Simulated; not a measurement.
**Run report: Fe$_{2}$Ge, field-gradient calculation**

Fe$_{2}$Ge (P6₃/mmc, 6 atoms in the cell), computed with DFT LDA, scalar-relativistic, plane waves, PAW, spin-polarised.

The structure derives from a Materials Project entry. Figures and captions count atoms from 1; the log counts them from 0 in places.

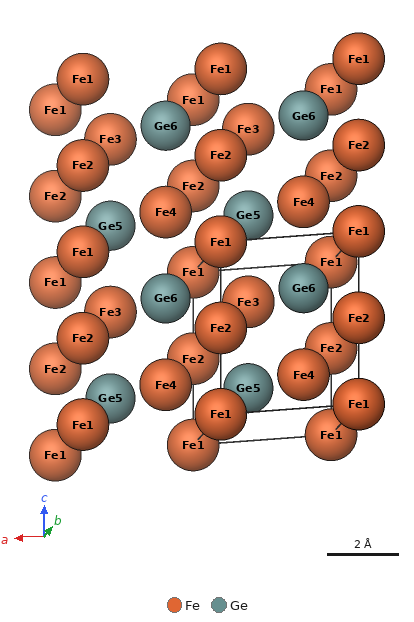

*The structure (spheres-only view of the cell of the calculation, repeated 2 × 1 × 2, seen at an oblique angle; atoms are numbered from 1 in the order of the input).*

## Input
```yaml
crystal:
  lattice:
    - [4.1328681392, 0.0, 0.0]
    - [-2.0664340696, 3.5791687991, 0.0]
    - [0.0, 0.0, 5.008752]
  atoms:
    - { symbol: Fe, position: [0.0, 0.0, 0.0], spin: 2.28 }
    - { symbol: Fe, position: [0.0, 0.0, 0.5], spin: 2.28 }
    - { symbol: Fe, position: [0.6666666667, 0.3333333333, 0.75], spin: 1.12 }
    - { symbol: Fe, position: [0.3333333333, 0.6666666667, 0.25], spin: 1.12 }
    - { symbol: Ge, position: [0.6666666667, 0.3333333333, 0.25] }
    - { symbol: Ge, position: [0.3333333333, 0.6666666667, 0.75] }
basis:
  ecutwfc: 420
  ecutrho_ratio: 4
kpoints:
  mp_grid: { grid: [12, 12, 8] }
hamiltonian:
  xc: lda
scf:
  occupations: { method: gaussian, width: 0.05 }
output:
  forces: true
  stress: true
  eigenvalues: true
  populations: true
  efg:
    contact_densities: true
    quadrupole_moments_barn: { Ge: -0.196, Fe: 0.16 }
magnetization:
  spin_polarized: true
```

Machine: 2 threads of Intel Xeon @ 2.70GHz, 189 GiB of memory available, shared host.

Run as:
```bash
dft run input.yaml --threads 2 --pin off --max-ram 5120MiB --backend cpu --events-out ev --progress --plain --runs-dir out
```

## Output
```
Engine: dft, x86_64-unknown-linux-gnu
Pseudopotentials: kind: paw
Pseudopotential: Fe, paw, valence charge 16, recommended cutoff 420 eV (normal), Fe.paw
Pseudopotential: Ge, paw, valence charge 14, recommended cutoff 420 eV (normal), Ge.paw
Functional definition: SPW92
  exchange = slater_x
  correlation = pw_c
Crystal: 6 atoms, lattice volume = 74.091 Å³
Basis set: ecut = 420 eV, 1433 PW (Γ)
Bands: 60, of which v1, the nominal top of the filled ones, is band 46 counted from 1 (45 counted from 0)
Symmetry: 24 space group operations
Space group: P63/mmc (ITA 194), of the structure as read, at distance tolerance 4.2e-5 Å
Magnetic group: BNS 194.263 (UNI 1493), of the structure as read, at distance tolerance 4.2e-5 Å
k-points: 95 of 1152
Non-local potential: Fe, projectors of the file, l = 0: 3, l = 1: 2, l = 2: 3, l = 3: 1
Non-local potential: Ge, projectors of the file, l = 0: 2, l = 1: 2, l = 2: 3, l = 3: 1
PAW form: soft (Blöchl's): semilocal exchange-correlation on the pseudo side does not see the compensation charge
PAW frozen core: Fe, regenerated for the run's functional, and the local potential with it (the file was generated under x = pbe(κ = 0.804, μ = 0.2195149727645171), c = pbe(β = 0.06672455060314922))
PAW frozen core: Ge, regenerated for the run's functional, and the local potential with it (the file was generated under x = pbe(κ = 0.804, μ = 0.2195149727645171), c = pbe(β = 0.06672455060314922))
PAW one-centre angular grid: Fe, 590 points (default); XC on 64 Gauss nodes
PAW one-centre angular grid: Ge, 590 points (default); XC on 64 Gauss nodes
Initial density: superposition of atomic densities (chi_scale 0.1, normalization cell)
Starting moments: Σ|m| = 6.8 μB on 4 of 6 sites
Initial wavefunctions: pseudopotential atomic-orbital guess
Functional: x = slater, c = lda
SCF iter   1: F=—  HF=-26108.722972 eV  |F-HF|=—  |Δ(HF+E_count)|=         —  Δρ=6.33e-2 (↑2.77e-2 ↓6.33e-2)  dr2=3.26e0  dr2_m=3.84e-1  M=6.825 μB ∫|m|=7.105 μB  β_m=0.30  ethr=3.10e-3  ⟨swp⟩=5.4  Hψ=34587  notcnv=0  defer=97
Mixer restart at iter 1: flushing history
preconditioner: auto → Kerker (q_TF=auto, 2.829 Å⁻¹)  [metal: Δε(μ)=0.001 eV  Ē_g=13.943 eV  σ=0.050 eV  W_gap=0.01  n_scr=22 (ndim 8)  ℏωp=33.4 eV  f_vac=0.000  D(μ)=5.76/eV (n_scr^D=70)]
spin=Collinear: Kerker preconditioning applied to the charge; magnetization (m = ρ↑ − ρ↓) channel mixes plain (no charge-response kernel on spin).
SCF iter   2: F=—  HF=-26108.122360 eV  |F-HF|=—  |Δ(HF+E_count)|=   6.01e-1  Δρ=4.36e-2 (↑3.15e-2 ↓4.36e-2)  dr2=4.62e-1  dr2_m=8.45e-1  M=7.543 μB ∫|m|=7.883 μB  β_m=0.43  ethr=3.10e-3  ⟨swp⟩=2.0  Hψ=15762  notcnv=0  defer=1055
SCF iter   3: F=—  HF=-26109.684137 eV  |F-HF|=—  |Δ(HF+E_count)|=    1.56e0  Δρ=2.92e-2 (↑2.92e-2 ↓2.15e-2)  dr2=4.40e-1  dr2_m=3.67e-1  M=7.571 μB ∫|m|=7.955 μB  β_m=0.71  ethr=5.02e-4  ⟨swp⟩=2.0  Hψ=12979  notcnv=0  defer=1055
SCF iter   4: F=—  HF=-26111.431608 eV  |F-HF|=—  |Δ(HF+E_count)|=    1.75e0  Δρ=1.24e-2 (↑1.24e-2 ↓7.34e-3)  dr2=3.73e-1  dr2_m=8.53e-3  M=7.284 μB ∫|m|=7.719 μB  β_m=0.86  ethr=4.78e-4  ⟨swp⟩=3.0  Hψ=18551  notcnv=0  defer=1049
SCF iter   5: F=—  HF=-26111.495844 eV  |F-HF|=—  |Δ(HF+E_count)|=   6.42e-2  Δρ=9.10e-3 (↑9.10e-3 ↓6.42e-3)  dr2=1.26e-1  dr2_m=1.58e-3  M=6.932 μB ∫|m|=7.366 μB  β_m=0.72  ethr=4.05e-4  ⟨swp⟩=3.2  Hψ=20130  notcnv=0  defer=1028
SCF iter   6: F=—  HF=-26111.493757 eV  |F-HF|=—  |Δ(HF+E_count)|=         —  Δρ=4.98e-3 (↑4.98e-3 ↓2.64e-3)  dr2=2.75e-2  dr2_m=1.00e-3  M=6.957 μB ∫|m|=7.395 μB  β_m=0.72  ethr=1.37e-4  ⟨swp⟩=2.2  Hψ=19331  notcnv=0  defer=1025
Mixer restart at iter 6: flushing history
SCF iter   7: F=—  HF=-26111.505927 eV  |F-HF|=—  |Δ(HF+E_count)|=   1.22e-2  Δρ=3.22e-3 (↑3.22e-3 ↓1.64e-3)  dr2=3.08e-3  dr2_m=3.07e-3  M=7.048 μB ∫|m|=7.485 μB  β_m=0.62  ethr=2.99e-5  ⟨swp⟩=2.0  Hψ=20826  notcnv=0  defer=1025
SCF iter   8: F=—  HF=-26111.502573 eV  |F-HF|=—  |Δ(HF+E_count)|=   3.35e-3  Δρ=1.34e-3 (↑4.84e-4 ↓1.34e-3)  dr2=1.77e-3  dr2_m=2.96e-4  M=7.029 μB ∫|m|=7.466 μB  β_m=0.81  ethr=3.35e-6  ⟨swp⟩=2.0  Hψ=21712  notcnv=0  defer=1027
SCF iter   9: F=—  HF=-26111.502971 eV  |F-HF|=—  |Δ(HF+E_count)|=   3.99e-4  Δρ=1.30e-3 (↑1.30e-3 ↓4.93e-4)  dr2=6.88e-4  dr2_m=3.57e-4  M=7.063 μB ∫|m|=7.501 μB  β_m=0.89  ethr=1.92e-6  ⟨swp⟩=2.0  Hψ=20126  notcnv=0  defer=1027
SCF iter  10: F=—  HF=-26111.502869 eV  |F-HF|=—  |Δ(HF+E_count)|=   1.02e-4  Δρ=8.94e-4 (↑8.94e-4 ↓2.86e-4)  dr2=5.89e-4  dr2_m=8.51e-5  M=7.063 μB ∫|m|=7.502 μB  β_m=0.68  ethr=7.48e-7  ⟨swp⟩=2.0  Hψ=19016  notcnv=0  defer=1027
SCF iter  11: F=—  HF=-26111.502656 eV  |F-HF|=—  |Δ(HF+E_count)|=   2.13e-4  Δρ=3.98e-5 (↑3.98e-5 ↓3.82e-5)  dr2=1.61e-6  dr2_m=3.24e-8  M=7.055 μB ∫|m|=7.494 μB  β_m=0.59  ethr=6.40e-7  ⟨swp⟩=2.0  Hψ=18775  notcnv=0  defer=1027
SCF iter  12: F=—  HF=-26111.502654 eV  |F-HF|=—  |Δ(HF+E_count)|=   2.68e-6  Δρ=1.70e-5 (↑1.70e-5 ↓1.66e-5)  dr2=5.25e-7  dr2_m=5.13e-8  M=7.055 μB ∫|m|=7.495 μB  β_m=0.69  ethr=1.74e-9  ⟨swp⟩=2.0  Hψ=20249  notcnv=0  defer=1027
SCF iter  13: F=—  HF=-26111.502655 eV  |F-HF|=—  |Δ(HF+E_count)|=   8.12e-7  Δρ=2.85e-5 (↑5.91e-6 ↓2.85e-5)  dr2=4.38e-7  dr2_m=1.59e-7  M=7.056 μB ∫|m|=7.495 μB  β_m=0.85  ethr=5.71e-10  ⟨swp⟩=2.0  Hψ=19927  notcnv=0  defer=1027
SCF iter  14: F=—  HF=-26111.502655 eV  |F-HF|=—  |Δ(HF+E_count)|=   1.77e-7  Δρ=1.98e-5 (↑3.80e-6 ↓1.98e-5)  dr2=2.91e-7  dr2_m=8.19e-8  M=7.056 μB ∫|m|=7.495 μB  β_m=0.92  ethr=4.76e-10  ⟨swp⟩=1.9  Hψ=14847  notcnv=0  defer=1027
SCF iter  15: F=—  HF=-26111.502655 eV  |F-HF|=—  |Δ(HF+E_count)|=  8.77e-10  Δρ=7.07e-6 (↑7.07e-6 ↓6.16e-6)  dr2=8.71e-8  dr2_m=3.62e-9  M=7.056 μB ∫|m|=7.495 μB  β_m=0.96  ethr=3.16e-10  ⟨swp⟩=2.0  Hψ=14742  notcnv=0  defer=1027
SCF iter  16: F=—  HF=-26111.502655 eV  |F-HF|=—  |Δ(HF+E_count)|=   5.92e-9  Δρ=3.41e-6 (↑2.06e-6 ↓3.41e-6)  dr2=1.62e-8  dr2_m=1.31e-9  M=7.056 μB ∫|m|=7.495 μB  β_m=0.89  ethr=9.46e-11  ⟨swp⟩=2.0  Hψ=13345  notcnv=0  defer=1027
SCF iter  17: F=-26111.502655 eV  HF=-26111.502655 eV  |F-HF|=1.06e-10  |Δ(HF+E_count)|=  8.69e-10  Δρ=2.70e-7 (↑1.30e-7 ↓2.70e-7)  dr2=1.26e-10  dr2_m=1.03e-11  M=7.056 μB ∫|m|=7.495 μB  ethr=1.76e-11  ⟨swp⟩=7.2  Hψ=41841  notcnv=0
SCF 1 converged in 17 iterations: F = -26111.502655 eV  dr2 = 1.26e-10
  greatest PAW one-centre occupation: 1.003 electrons in one spin orbital (limit 2), on the Fe atom at site 1 (counted from 0), in its partial waves of l = 1
```

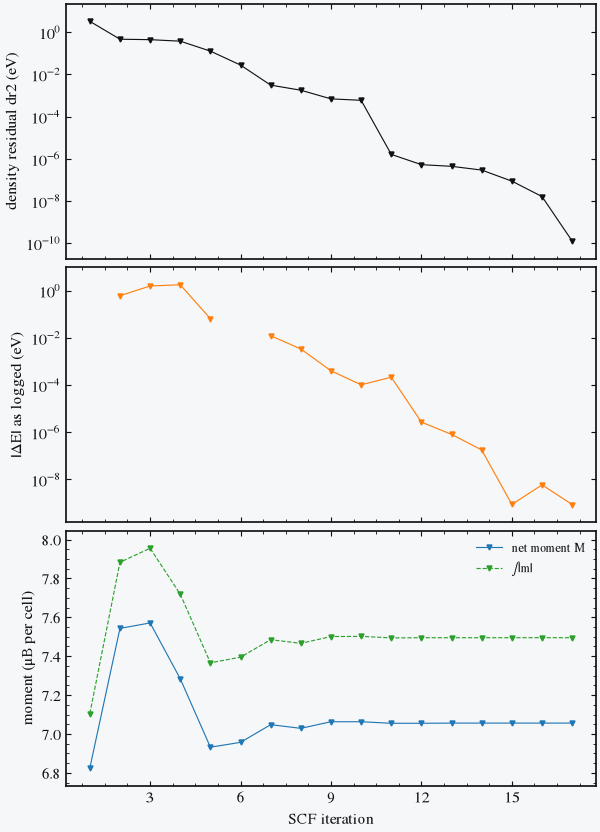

*Convergence of the self-consistent field: density residual dr2, size of the energy change and magnetic moment against the SCF iteration.*

The residual falls at every step. The net moment goes from 6.8 to 7.1 μB per cell.

```
SCF converged after 17 iterations
Magnetization: 7.0559 μB (49.5279 up, 42.4721 down)
Absolute magnetization: 7.4983 μB (∫|ρ↑−ρ↓|, with the PAW one-centre terms)
Spin contamination: 0.1185 ħ² per cell (⟨S²⟩ above its minimum at these occupations)
Per-site moments (μB) at R_I (Å): [(2.296968442548826, 1.0330551000000001), (2.296968442548828, 1.0330551000000001), (1.262450242774333, 0.9842714197440466), (1.2624502427743334, 0.9842714197440466), (-0.046017408918022584, 0.9842714197440466), (-0.04601740891802225, 0.9842714197440466)]
Free energy (F): -26111.502655 eV
Harris-Foulkes:  -26111.502655 eV  (|F-HF|=1.06e-10)
Internal energy: -26111.494696 eV  (E = F + TS)
E sigma→0 (E₀):  -26111.498675 eV
Entropy (-TS):   -0.007959 eV (-1.327 meV/atom)
Fermi energy:    17.230455 eV
--- Per-component energies (eV) ---
  E_band       = -989.745042
  E_kinetic    = 1637.717052
  E_local      = -12335.483071  (includes V_loc(G=0)·N_el)
  E_nonlocal   = 1741.161214
  E_hartree    = 5272.873016
  E_xc         = -620.805075
  E_vxc        = -739.235074  (∫ρ·V_xc dr)
  E_paw        = -9111.827325  (= ΣΔE_a)
  E_vpaw       = -1839.654383  (= ΣTr[D̂ρ^β])
  E_aug_tail   = 0.003911  (compensation charges beyond the density's cutoff)
  E_ewald      = -12700.557213
  E_core_change = 5.422795  (= ΣΔE_core)
  E_smearing   = -0.007959  (= −TS)
  E_closure    = 0.000000  (closes the sum)
  Σ components = -26111.502655   (vs F -26111.502655, Δ=0.00e0)
--- Forces (eV/Å), atoms counted from 1 ---
  atom   1  Fe     0.00000000     0.00000000     0.00000000
  atom   2  Fe     0.00000000     0.00000000     0.00000000
  atom   3  Fe     0.00000000    -0.00000000     0.00000000
  atom   4  Fe    -0.00000000     0.00000000     0.00000000
  atom   5  Ge     0.00000000     0.00000000     0.00000000
  atom   6  Ge     0.00000000    -0.00000000     0.00000000
  max |Σ_I F_I| component: 2.78e-17 eV/Å
--- Stress (GPa, compression-positive) ---
      -16.614920       0.000000       0.000000
        0.000000     -16.614920       0.000000
        0.000000       0.000000     -16.357944
  P = ⅓ Tr σ = -16.5293 GPa (-165.293 kbar)
--- PAW observables at the nuclei: V_zz in 10²¹ V/m², potentials from the cell's mean, atoms counted from 1 ---
  atom   1  Fe V_zz =    -4.530209   η = 0.0000   by run symmetry: allowed   C_q = -17.5264 MHz
            electrostatic potential = -3211.958090 V   contact ρ = 99994.869431 e/Å³   contact ρ_s (e/Å³): all electrons -2.898670, valence +2.824074
  atom   2  Fe V_zz =    -4.530209   η = 0.0000   by run symmetry: allowed   C_q = -17.5264 MHz
            electrostatic potential = -3211.958090 V   contact ρ = 99994.869431 e/Å³   contact ρ_s (e/Å³): all electrons -2.898670, valence +2.824074
  atom   3  Fe V_zz =    +2.559430   η = 0.0000   by run symmetry: allowed   C_q = +9.9019 MHz
            electrostatic potential = -3212.374878 V   contact ρ = 99995.817158 e/Å³   contact ρ_s (e/Å³): all electrons -1.080539, valence +2.058602
  atom   4  Fe V_zz =    +2.559430   η = 0.0000   by run symmetry: allowed   C_q = +9.9019 MHz
            electrostatic potential = -3212.374878 V   contact ρ = 99995.817158 e/Å³   contact ρ_s (e/Å³): all electrons -1.080539, valence +2.058602
  atom   5  Ge V_zz =    +4.705435   η = 0.0000   by run symmetry: allowed   C_q = -22.3003 MHz
            electrostatic potential = -4330.043377 V   contact ρ = 209199.419356 e/Å³   contact ρ_s (e/Å³): all electrons -0.160992, valence -0.155766
  atom   6  Ge V_zz =    +4.705435   η = 0.0000   by run symmetry: allowed   C_q = -22.3003 MHz
            electrostatic potential = -4330.043377 V   contact ρ = 209199.419356 e/Å³   contact ρ_s (e/Å³): all electrons -0.160992, valence -0.155766
--- Band table (eV; the first three rows and the last of 190) ---
  k-point 0 ↑: bands = ["-70.4106", "-70.3826", "-69.3487", "-69.3481", "-36.9100", "-36.9100", "-36.8824", "-36.8824", "-36.8434", "-36.6051", "-35.8448", "-35.8338", "-35.8312", "-35.8312", "-35.8241", "-35.8241", "-7.4736", "-7.4667", "-7.4442", "-7.4442", "-7.4237", "-7.4237", "-7.4227", "-7.4227", "-7.4149", "-7.4149", "4.7694", "8.5527", "11.4149", "12.1537", "12.1537", "13.2772", "13.7330", "13.7330", "13.7853", "13.7853", "13.7959", "13.7959", "15.5669", "15.5669", "15.8202", "15.8323", "15.8323", "15.9662", "15.9662", "16.6648", "16.6648", "16.8670", "17.3783", "19.2709", "19.9508", "19.9508", "20.0081", "20.3172", "20.3172", "21.0606", "21.7900", "21.7900", "25.7830", "25.7830"]
  k-point 1 ↑: bands = ["-70.4095", "-70.3837", "-69.3487", "-69.3481", "-36.9090", "-36.9090", "-36.8835", "-36.8835", "-36.8344", "-36.6143", "-35.8445", "-35.8343", "-35.8309", "-35.8309", "-35.8244", "-35.8244", "-7.4726", "-7.4662", "-7.4437", "-7.4437", "-7.4252", "-7.4252", "-7.4221", "-7.4221", "-7.4144", "-7.4144", "4.8622", "8.2719", "11.6253", "12.1813", "12.1813", "13.3390", "13.4579", "13.4579", "13.8165", "13.8165", "13.9964", "13.9964", "15.5797", "15.5797", "15.7119", "15.8152", "15.8152", "16.0172", "16.0172", "16.5802", "16.6485", "16.6485", "17.8069", "19.3041", "19.5230", "19.9863", "19.9863", "20.4049", "20.4049", "21.6288", "21.6746", "21.6746", "24.9737", "24.9737"]
  k-point 2 ↑: bands = ["-70.4065", "-70.3867", "-69.3486", "-69.3481", "-36.9060", "-36.9060", "-36.8865", "-36.8865", "-36.8088", "-36.6403", "-35.8434", "-35.8356", "-35.8302", "-35.8302", "-35.8252", "-35.8252", "-7.4699", "-7.4650", "-7.4422", "-7.4422", "-7.4285", "-7.4285", "-7.4204", "-7.4204", "-7.4140", "-7.4140", "5.1370", "7.6279", "12.1021", "12.2645", "12.2645", "13.1439", "13.1439", "13.4810", "13.8762", "13.8762", "14.1226", "14.1226", "15.4261", "15.6193", "15.6193", "15.7909", "15.7909", "16.1310", "16.1310", "16.1539", "16.5996", "16.5996", "18.3979", "18.9695", "19.6460", "20.0951", "20.0951", "20.6477", "20.6477", "21.4155", "21.4155", "22.3920", "23.8497", "23.8497"]
  k-point 94 ↓: bands = ["-67.9468", "-67.9468", "-67.8383", "-67.8383", "-34.5177", "-34.5177", "-34.4901", "-34.4901", "-34.4682", "-34.4682", "-34.3774", "-34.3774", "-34.3395", "-34.3395", "-34.3124", "-34.3124", "-7.4737", "-7.4737", "-7.4458", "-7.4458", "-7.4419", "-7.4419", "-7.4354", "-7.4354", "-7.4347", "-7.4347", "7.8617", "7.8617", "11.3155", "11.3155", "12.2371", "12.2371", "14.5010", "14.5010", "15.7150", "15.7150", "15.7839", "15.7839", "16.2287", "16.2287", "16.6523", "16.6523", "17.3599", "17.3599", "17.6071", "17.6071", "17.8391", "17.8391", "17.8870", "17.8870", "18.7949", "18.7949", "23.3504", "23.3504", "23.9620", "23.9620", "25.4541", "25.4541", "26.4920", "26.4920"]
--- Löwdin populations: 6 sites ---
  site symbol       q [e]    m [muB]
     0     Fe     15.4903     2.3480
     1     Fe     15.4903     2.3480
     2     Fe     15.7045     1.3143
     3     Fe     15.7045     1.3143
     4     Ge     14.4938    -0.1086
     5     Ge     14.4938    -0.1086
  spilling = 0.006768 (of n_electrons = 92.000000)
```

## File populations.tsv
```
# site	symbol	l	j	q_up	q_dn
# orbitals = lowdin
# n_electrons = 92.000000
# spilling = 0.006768
0	Fe	0_3S	-	0.991403	0.991986
0	Fe	0_4S	-	0.298811	0.301209
0	Fe	1_3P	-	2.998065	2.997670
0	Fe	2_3D	-	4.630910	2.280287
1	Fe	0_3S	-	0.991403	0.991986
1	Fe	0_4S	-	0.298811	0.301209
1	Fe	1_3P	-	2.998065	2.997670
1	Fe	2_3D	-	4.630910	2.280287
2	Fe	0_3S	-	0.987419	0.987866
2	Fe	0_4S	-	0.279040	0.268288
2	Fe	1_3P	-	2.995679	2.995593
2	Fe	2_3D	-	4.247306	2.943350
3	Fe	0_3S	-	0.987419	0.987866
3	Fe	0_4S	-	0.279040	0.268288
3	Fe	1_3P	-	2.995679	2.995593
3	Fe	2_3D	-	4.247306	2.943350
4	Ge	0_4S	-	0.723216	0.718614
4	Ge	1_4P	-	1.470567	1.584504
4	Ge	2_3D	-	4.998796	4.998098
5	Ge	0_4S	-	0.723216	0.718614
5	Ge	1_4P	-	1.470567	1.584504
5	Ge	2_3D	-	4.998796	4.998098
```

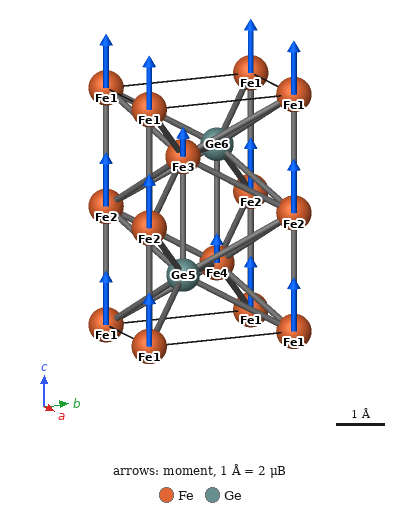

*Magnetic moments of the sites as blue arrows (ball-and-stick view of the cell of the calculation, seen slightly off an axis; atoms are numbered from 1 in the order of the input); small moments hardly show. The run is collinear, so the axis drawn is arbitrary.*

Site moments: Fe1, Fe2 (2.30 μB); Fe3, Fe4 (1.26 μB). They are counted near the atoms and needn't add up to the moment of the cell.

## Results in brief

| quantity | value |
| --- | --- |
| outcome | converged |
| space group (tolerance 0.01 Å) | P6₃/mmc (194) |
| electrons treated | 92 |
| free energy | −26111.5027 eV |
| Fermi energy | 17.230 eV |
| gap on the k-point mesh | none (metallic) |
| net moment of the cell | 7.06 μB |
| integrated absolute moment | 7.50 μB |
| pressure | −16.53 GPa |
| field gradient V_zz (10²¹ V/m²) | Fe −4.53, Fe −4.53, Fe 2.56, Fe 2.56, Ge 4.71, Ge 4.71 |
| largest force (length of the vector) | under 0.001 eV/Å |
| wall time | 58 s (CPU time 1.8 min) |
| peak memory | 0.94 GiB |

## Notes

The cell is under a tension of 16.5 GPa at this level, so it is not at its equilibrium volume.
